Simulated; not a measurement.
# Cu_Zr in ZrO₂ by PBEsol and r²SCAN

Cu on a Zr site (Cu_Zr) in ZrO₂ (P2₁/c), in a supercell of 96 atoms, run with PBEsol and with r²SCAN, both on r²SCAN geometries, the first with 1 × 1 × 1 k-points, the second with 2 × 2 × 2 k-points. Chemical potentials are those of the pure elements in each functional. For Zr that is the Zr-rich limit. Other conditions shift all charge states alike, by an amount that depends on the compounds of Cu too. Each panel has its own valence edge at zero. The table lists the levels that lie inside the gap in both.

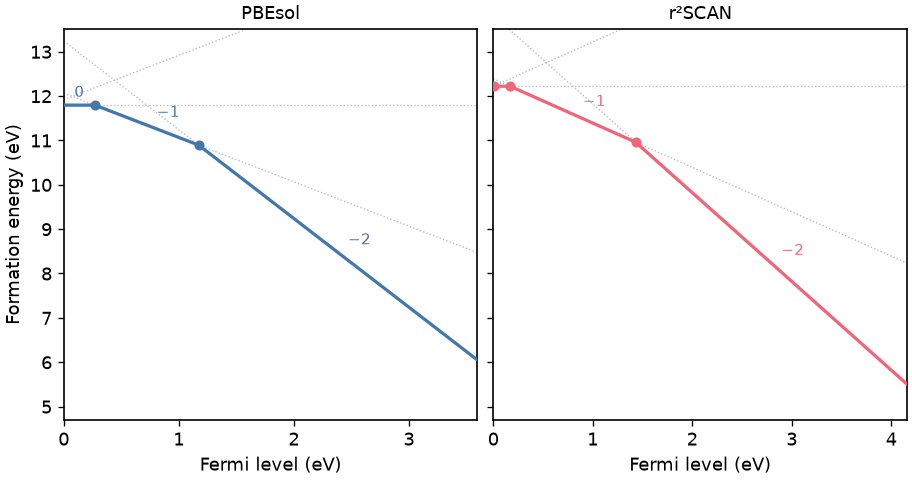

| level above the valence edge (eV) | PBEsol | r²SCAN |
| --- | --- | --- |
| ε(0/−1) | 0.27 | 0.17 |
| ε(−1/−2) | 1.17 | 1.43 |
| gap | 3.60 | 4.16 |

The gap opens from 3.60 eV in PBEsol to 4.16 eV in r²SCAN. Through the gap the lowest state goes 0 → −1 → −2 in PBEsol and +1 → 0 → −1 → −2 in r²SCAN. Of the levels inside both gaps, counted from each one's valence edge, ε(−1/−2) moves the most, up by 0.26 eV. Under these conditions the neutral defect costs 11.80 eV in PBEsol and 12.22 eV in r²SCAN. The k-points differ too, so differences of a tenth of an eV needn't come from the functional. Charge states from +1 to −2 were run. Levels within about 0.2 eV of a band edge can't be told from shallow ones in a cell of 96 atoms. Dotted lines continue the other charge states.

Unless a measurement is named, the values are calculated.

Measured cost of this study's runs, whether or not they are used above, on shared hosts:

| run | level | formula | atoms | charge | k-mesh | cutoff | hardware | runs | wall time |
| --- | --- | --- | --- | --- | --- | --- | --- | --- | --- |
| relaxation of atoms | r2SCAN, spin-polarised | Zr31CuO64 | 96 | -2 to +1 | 1×1×1 | 500 eV | 1 × NVIDIA H100 80GB HBM3 with 5 threads of AMD EPYC 7R13 (Zen 3) | 6 | 21 to 52 s each |
| relaxation of atoms | r2SCAN | Zr31CuO64 | 96 | -1 to +1 | 1×1×1 | 500 eV | 1 × NVIDIA H100 80GB HBM3 with 5 threads of AMD EPYC 7R13 (Zen 3) | 2 | 22 to 35 s each |
| relaxation of atoms and bands | r2SCAN | ZrO2 | 12 | 0 | 2×2×2 | 500 eV | 5 threads of AMD EPYC 7R13 (Zen 3) | 1 | 33 s |
| SCF and fields at the nuclei, from a saved state | r2SCAN, spin-polarised | Zr31CuO64 | 96 | -2 to +1 | 2×2×2 | 500 eV | 1 × NVIDIA H100 80GB HBM3 with 5 threads of AMD EPYC 7R13 (Zen 3) | 6 | 32 to 36 s each |
| SCF, from a saved state | r2SCAN, spin-polarised | Zr31CuO64 | 96 | 0 | 2×2×2 | 500 eV | 1 × NVIDIA H100 80GB HBM3 with 5 threads of AMD EPYC 7R13 (Zen 3) | 6 | 11 to 16 s each |
| SCF, from a saved state | r2SCAN | Zr31CuO64 | 96 | -1 to +1 | 2×2×2 | 500 eV | 1 × NVIDIA H100 80GB HBM3 with 5 threads of AMD EPYC 7R13 (Zen 3) | 2 | 12 to 14 s each |
| SCF and bands | r2SCAN | ZrO2 | 12 | 0 | 4×4×4 | 500 eV | 5 threads of AMD EPYC 7R13 (Zen 3) | 1 | 22 s |
| place-levels (post-processing) | r2SCAN | Zr31CuO64 | 96 | 0 | – | – | 5 threads of AMD EPYC 7R13 (Zen 3) | 1 | 0.89 s |
| SCF and fields at the nuclei | PBEsol, spin-polarised | Zr31CuO64 | 96 | -2 to +1 | 1×1×1 | 420 eV | 1 × NVIDIA H100 80GB HBM3 with 5 threads of AMD EPYC 7R13 (Zen 3) | 6 | 15 to 16 s each |
| SCF | PBEsol | Zr31CuO64 | 96 | -1 to +1 | 1×1×1 | 420 eV | 1 × NVIDIA H100 80GB HBM3 with 5 threads of AMD EPYC 7R13 (Zen 3) | 2 | 4.8 to 4.9 s each |
| SCF and bands | PBEsol | ZrO2 | 12 | 0 | 2×2×2 | 420 eV | 5 threads of AMD EPYC 7R13 (Zen 3) | 1 | 19 s |
| place-levels (post-processing) | PBEsol | Zr31CuO64 | 96 | 0 | – | – | 5 threads of AMD EPYC 7R13 (Zen 3) | 1 | 0.48 s |

Each time is that of one step. Some steps read the files of earlier runs, which need not all be listed here.
